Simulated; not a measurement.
# CdCl2 (model structure): second-harmonic generation and kin

Aim: the second-order susceptibility of CdCl2 (model structure), which has no centre of inversion. The structure is a model built here, which may or may not match a known phase.

Program: an electronic-structure code. Level of theory: DFT, PBE, plane-wave PAW, default files, scalar-relativistic, independent-particle optical response without local fields. Results are calculated unless marked as measured.

## (1) The starting structure

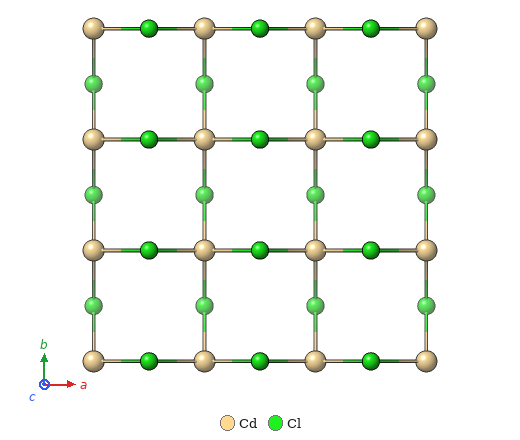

Start, viewed from above; cadmium orange, chlorine green. 3×3×1 cells are drawn. Some periodic images of atoms are drawn too.

The cell holds 3 atoms: 1 Cd and 2 Cl. Cell: a = 3.925 Å, b = 3.925 Å, c = 29.459 Å, α = 90.0°, β = 90.0°, γ = 90.0°. All Zn replaced by Cd in a single layer of ZnCl2. Vacuum lies along c. The height across the vacuum is the one that the program set for its solve, not the one typed.

Coordinates:

```cif
data_structure
_symmetry_space_group_name_H-M 'P 1'
_symmetry_Int_Tables_number 1
_cell_length_a 3.9247
_cell_length_b 3.9247
_cell_length_c 29.4590
_cell_angle_alpha 90.000
_cell_angle_beta 90.000
_cell_angle_gamma 90.000
_cell_volume 453.77
loop_
_atom_site_label
_atom_site_type_symbol
_atom_site_fract_x
_atom_site_fract_y
_atom_site_fract_z
_atom_site_occupancy
Cd1 Cd 0.00000 0.00000 0.31684 1
Cl2 Cl 0.50000 0.00000 0.36486 1
Cl3 Cl 0.00000 0.50000 0.26881 1
```

## (2) Relaxation

The structure was built or cut out here, so it is relaxed before any spectrum is computed.

This step: DFT, PBE, plane-wave PAW, default files, scalar-relativistic, relaxation.

input.yaml

```yaml
crystal:
  lattice:
    - [3.92472393, 0.0, 0.0]
    - [0.0, 3.92472393, 0.0]
    - [0.0, 0.0, 18.6675]
  atoms:
    - { symbol: Cd, position: [0.0, 0.0, 0.5] }
    - { symbol: Cl, position: [0.5, 0.0, 0.57578716] }
    - { symbol: Cl, position: [0.0, 0.5, 0.42421284] }
  periodic: [true, true, false]
kpoints:
  mp_grid: { grid: [6, 6, 1] }
scf:
  occupations: { method: fermi_dirac, width: 0.05 }
hamiltonian:
  xc: pbe
  pseudopotentials: { kind: paw }
output:
  forces: true
  stress: true
relax:
  f_tol: 0.02
  max_steps: 50
  cell: {}
```

Command:

```sh
> dft run input.yaml --threads 4 --pin off --max-ram 8192MiB --backend cpu --events-out ev --progress --plain --runs-dir out
```

Numbers of over 12 decimals in the logs are rounded to 6 here.

What it wrote:

```text
[...]
--- Relaxed structure (6 steps of the walk, 6 accepted, 1 SCFs on fresh bases) ---
  F+E_penalty+E_count = -10416.62395107 eV   max|allowed force component| = 8.621e-4 eV/Å   (the final SCF, on the basis selected at the relaxed cell)
  cell:  # Å, volume = 489.1405 Å³
    - [4.074812, 0, 0]
    - [0, 4.074812, 0.0]
    - [0, 0.0, 29.4590272372]
  atoms:
    - { symbol: Cd, position: [0, 0, 0.316838] }
    - { symbol: Cl, position: [0.5, 0, 0.366519] }
    - { symbol: Cl, position: [0, 0.5, 0.267157] }
[key lines of the parts left out:]
SCF converged after 6 iterations
Free energy (F): -10416.623951 eV
Fermi energy:    -6.083453 eV
P = ½ c Tr σ = 0.0045 N/m
```

Run time: 9.5 s. Hardware: 4 threads of Intel Xeon Platinum 8488C (Sapphire Rapids), shared host; peak memory 0.75 GiB.

With the open boundary the program solves in a cell lengthened to 29.5 Å along the normal; volumes below are of that cell.

Step by step:

```csv
step,energy less that of the first step (eV),largest force component (eV/Å),volume (Å³)
1,0.0000,0.8315,453.77
2,-0.1132,0.0461,462.77
3,-0.1183,0.0110,468.81
4,-0.1241,0.0499,483.61
5,-0.1249,0.0261,488.45
6,-0.1250,0.0009,489.14
7*,-0.1258,0.0009,489.14
```

Relaxation steps marked * repeat the geometry before them on a plane-wave basis chosen anew for their cell, so energy and pressure can jump there.

The run keeps the 8 symmetry operations that it works with, so distortions that break them were not tested.

```csv
cell as run,before,after,change
a (Å),3.925,4.075,+3.8 %
b (Å),3.925,4.075,+3.8 %
```

The atoms that moved most (Å, along periodic axes as changes of fractional coordinates times the final cell, across vacuum about the mean position):

```csv
atom,dx,dy,dz,length
Cl3,0.000,0.000,-0.049,0.049
Cl2,0.000,0.000,0.049,0.049
```

Final coordinates:

```
Cd Cl
1.0
     4.07481    0.00000    0.00000
     0.00000    4.07481    0.00000
     0.00000    0.00000   29.45903
Cd Cl
1 2
Cartesian
  0.0000 0.0000 9.3338
  2.0374 0.0000 10.7973
  0.0000 2.0374 7.8702
```

The relaxation ends with a largest force component of 8.6e-4 eV/Å.

## (3) Ground state and bands

First the ground state: is it a metal or has it a gap?

This step: DFT, PBE, plane-wave PAW, default files, scalar-relativistic, ground state.

input.yaml

```yaml
crystal:
  lattice:
    - [4.074812197, 0.0, 0.0]
    - [0.0, 4.074812197, 0.0]
    - [0.0, 0.0, 17.93]
  atoms:
    - { symbol: Cd, position: [0.0, 0.0, 0.5] }
    - { symbol: Cl, position: [0.5, 0.0, 0.5816261657] }
    - { symbol: Cl, position: [0.0, 0.5, 0.4183738343] }
kpoints:
  mp_grid: { grid: [6, 6, 1] }
  band_path:
    path: [[0.5, 0.5, 0.0], [0.0, 0.0, 0.0], [0.0, 0.5, 0.0], [0.5, 0.5, 0.0]]
    npoints: 20
scf:
  occupations: { method: fermi_dirac, width: 0.05 }
  n_extra_bands: 7
hamiltonian:
  xc: pbe
  pseudopotentials: { kind: paw }
output:
  forces: true
  stress: true
  populations: true
  write_bands: true
  write_density: true
  write_potential: true
  elf: true
  volumetric_format: npy
```

What it wrote:

```text
[...]
Crystal: 3 atoms, lattice volume = 297.711 Å³
Basis set: ecut = 420 eV, 5851 PW (Γ), exchange–correlation on 60×60×240 points (8 copies of the dense FFT grid, shifted against one another)
Bands: 24, of which v1, the nominal top of the filled ones, is band 17 counted from 1 (16 counted from 0)
[...]
k-points: 10 of 36
[...]
SCF 1 converged in 7 iterations: F = -10416.623958 eV  dr2 = 4.32e-9
[...]
SCF converged after 7 iterations
Free energy (F): -10416.623958 eV
[...]
Fermi energy:    -3.118177 eV
[...]
```

It took 3.8 s on 4 threads; peak memory 0.7 GiB; 14 s of CPU time.

This step gave:

| Property | Result |
| --- | --- |
| free energy | -10416.6240 eV |
| Fermi energy | -3.118 eV |
| gap by band count | 3.645 eV |
| electrons | 34 |
| symmetry operations | 8 |
| gap on the k-mesh | 3.645 eV |
| gap on the path | 3.645 eV |
| least direct gap on the path | 3.645 eV |

There is a gap, 3.65 eV on the path.

## (4) Spectrum

With the density converged, the vertical transitions are summed over the zone.

This step: DFT, PBE, plane-wave PAW, default files, scalar-relativistic, independent-particle optical response without local fields.

input.yaml, the sections that differ from step 3:

```yaml
kpoints:
  mp_grid: { grid: [6, 6, 1] }
scf:
  occupations: { method: fixed }
output:
  optics:
    e_range: [0, 15]
    de: 0.05
    sigma: 0.15
    nscf_kmesh: { grid: [14, 14, 1] }
    bands: { spectra_wanted_up_to: 15 }
# crystal, hamiltonian: as in step 3
```

What it wrote:

```text
[...]
Crystal: 3 atoms, lattice volume = 297.711 Å³
Basis set: ecut = 420 eV, 5851 PW (Γ)
Bands: 21, of which v1, the nominal top of the filled ones, is band 17 counted from 1 (16 counted from 0)
Symmetry: 8 space group operations
[...]
k-points: 10 of 36
[...]
SCF iter   1: F=—  HF=-10416.622178 eV  |F-HF|=—  |Δ(HF+E_count)|=         —  Δρ=3.37e-4  dr2=5.69e-4  ethr=1.77e-3  ⟨swp⟩=5.1  Hψ=993  notcnv=0  defer=15
[...]
SCF iter   9: F=-10416.623977 eV  HF=-10416.623977 eV  |F-HF|=1.46e-11  |Δ(HF+E_count)|=  3.64e-12  Δρ=1.86e-8  dr2=1.64e-12  ethr=1.00e-12  ⟨swp⟩=9.8  Hψ=966  notcnv=0
SCF 1 converged in 9 iterations: F = -10416.623977 eV  dr2 = 1.64e-12
[...]
NSCF: frozen V_eff on 36 k-points
[...]
output.optics: what the bands over the 62 summed would add to eps1, eps2 and the energy-loss function is held between a lower and an upper bound (8 Lanczos steps). eps1, eps2 and their loss function (loss_summed_bands) are given on every row as the summed bands alone make them. Along an axis, on a row where the two bounds hold the loss function to about 1 % of the greater of itself and 0.5 % of |1/eps|, its cell (loss_completed) is given, with the completed eps1 and eps2 that it is formed of (a cell that is left empty reads nan in the table and null in the record). The two bounds hold it so along every axis on all 301 rows up to 15.000 eV. [rest of the remark cut]
SCF converged after 9 iterations
Free energy (F): -10416.623977 eV
[...]
Internal energy: -10416.623977 eV  (E = F + TS)
E sigma→0 (E₀):  -10416.623977 eV
Fermi energy:    -4.996745 eV
[...]
--- Band table (eV; the first three rows and the last of 10) ---
  k-point 0: bands = [... 13 lower, -5.9307, -5.2766, -4.9967, -4.9967, -1.3513, 1.0170, 2.6462, 2.8171]
  k-point 1: bands = [... 13 lower, -5.8618, -5.3295, -5.1727, -5.0026, -0.9888, 1.5081, 2.7539, 2.9786]
  k-point 2: bands = [... 13 lower, -5.7134, -5.5469, -5.3417, -5.0236, -0.4479, 2.3535, 2.8493, 3.5328]
  k-point 9: bands = [... 13 lower, -6.0279, -6.0279, -5.7893, -5.6001, 0.9400, 1.9601, 1.9601, 4.7998]
```

Run time: 23 s. Hardware: 4 threads; peak memory 1.2 GiB; 89 s of CPU time.

Numbers from this step:

| Item | Value |
| --- | --- |
| static polarisability along x | 1.040 Å |
| onset (0.5 % absorbance, or the direct gap if higher) | 3.645 eV |
| strongest absorbance peak | 10.30 eV |
| peak absorbance | 12.01 % |
| least direct gap on the mesh | 3.645 eV |
| bands summed | 62 |
| spectra valid up to | 20.15 eV |
| program's estimate of the k-sum error in Im epsilon | 0.72 % |
| electrons in the f-sum | 15.36 |

The absorbance of the free sheet, E ∥ x or y has structure finer than the step of the table below, so its rows give means over 0.5 eV, whole bins alone (the curve runs from 0 to 15 eV). Peaks (eV: height): 5.40: 5.92, 8.10: 10.6, 8.70: 8.32, 10.30: 12.0, 12.50: 7.35.

Table of absorbance of the free sheet, E ∥ x or y by photon energy; means over each step:

```csv
photon energy (eV),"absorbance of the free sheet, E ∥ x or y (%)"
3.0,0
3.5,0.347
4.0,1.40
4.5,1.72
5.0,2.99
5.5,4.79
6.0,2.76
6.5,2.64
7.0,3.40
7.5,4.39
8.0,9.15
8.5,7.46
9.0,7.19
9.5,6.46
10.0,9.68
10.5,11.1
11.0,9.38
11.5,6.35
12.0,5.39
12.5,6.90
13.0,5.27
13.5,5.13
14.0,4.61
14.5,4.21
```

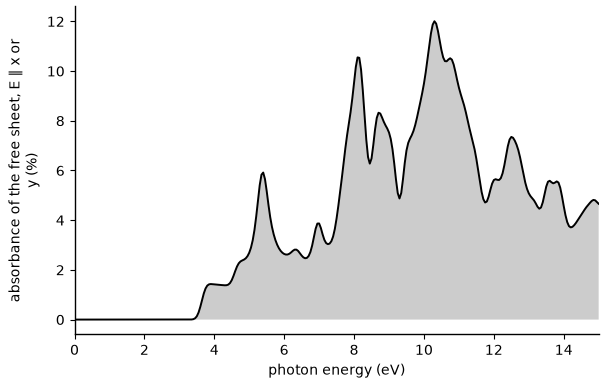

Absorbance of the free sheet, E ∥ x or y, plotted against photon energy.

## (5) Second-order susceptibility

Perturbation theory gives the static χ(2) as a third derivative of the energy, with local fields and without empty bands; it vanishes with a centre of inversion.

This step: DFT, PBE, plane-wave PAW, default files, scalar-relativistic, static second-order response by perturbation theory.

input.yaml, the sections that differ from step 4:

```yaml
crystal:
  lattice:
    - [4.074812197, 0.0, 0.0]
    - [0.0, 4.074812197, 0.0]
    - [0.0, 0.0, 17.93]
  atoms:
    - { symbol: Cd, position: [0.0, 0.0, 0.5] }
    - { symbol: Cl, position: [0.5, 0.0, 0.5816261657] }
    - { symbol: Cl, position: [0.0, 0.5, 0.4183738343] }
  periodic: [true, true, false]
dielectric:
  raman: true
# kpoints, scf, hamiltonian: as in step 4
# output: removed
```

What it wrote:

```text
[...]
Crystal: 3 atoms, lattice volume = 492.382 Å³
Basis set: ecut = 420 eV, 9651 PW (Γ), exchange–correlation on 60×60×400 points (8 copies of the dense FFT grid, shifted against one another)
Bands: 21, of which v1, the nominal top of the filled ones, is band 17 counted from 1 (16 counted from 0)
[...]
k-points: 20 of 36 (irreducible under 1 space group operation, time reversal used)
[...]
SCF 1 converged in 9 iterations: F = -10416.623956 eV  dr2 = 1.30e-11
[...]
DFPT response loops at Γ: preconditioner auto → none (the input reference at scf.mixing.eps_inf says where Resta's filter doesn't serve); β = 0.50; Broyden in place of MSR1
[...]
Bands: 18, of which v1, the nominal top of the filled ones, is band 17 counted from 1 (16 counted from 0)
k-points: 16 of 64 (irreducible under 4 space group operations)
[...]
SCF 1 converged in 6 iterations: F = -10416.618720 eV  dr2 = 7.79e-12
[...]
SCF converged after 9 iterations
Free energy (F): -10416.623956 eV
[...]
Fermi energy:    -7.962036 eV
[...]
ε∞ (high-frequency dielectric tensor):
[...]
α∞ (the layer's polarisability for a field applied outside it; Å, Gaussian; ε∞ is over the cell's 29.654 Å):
[...]
solved inside a basis spanned on kpoints, on 8×8×1 k-points: ε∞ is read to err by 1.4e-3, Z* by 2.1e-2 e (field_mesh: kpoints solves on kpoints); Z* is corrected for what the basis lacks
[...]
```

The job ended after 2.9 min (4 threads; peak memory 2 GiB).

Read-outs, printed or worked out from the files:

| Property | Result |
| --- | --- |
| largest chi(2) component at low energy | 1.230 nm pm/V |

Static second-order susceptibility; symmetry ties some of these components together, cell value times cell height. Chi2, by row:

```csv
component,χ(2) (nm·pm/V)
xxz,1.23
yyz,-1.23
```

## (6) What came out

| Quantity | Value |
| --- | --- |
| gap on the path | 3.65 eV |
| least direct gap on the path | 3.65 eV |
| static polarisability along x | 1.04 Å |
| onset (0.5 % absorbance, or the direct gap if higher) | 3.65 eV |
| strongest absorbance peak | 10.3 eV |
| peak absorbance | 12.0 % |
| largest chi(2) component at low energy (second-order susceptibility) | 1.23 nm pm/V |

In words: The largest component at low energy is 1.23 nm pm/V. In the base spectrum excitons and phonon-assisted transitions are missing, and so are local fields; PBE gaps are as a rule too small, which pulls the onset down and the polarisability up. In the base run ε includes the program's bounded estimate of what the bands above those summed add. In the base run the cell is 17.9 Å high, and the in-plane polarisability is (ε − 1) times that height over 4π; a run in another cell uses its own height.

[Logs are printed without paths, hosts, clocks, repeated set-up lines and the standing remarks that a program may print on its own settings, such as how far it seeks lower states.]

[Hosts, paths, dates, database ids (printed as entryN), source tags and the programs' standing remarks are cut or masked in the printed files.]
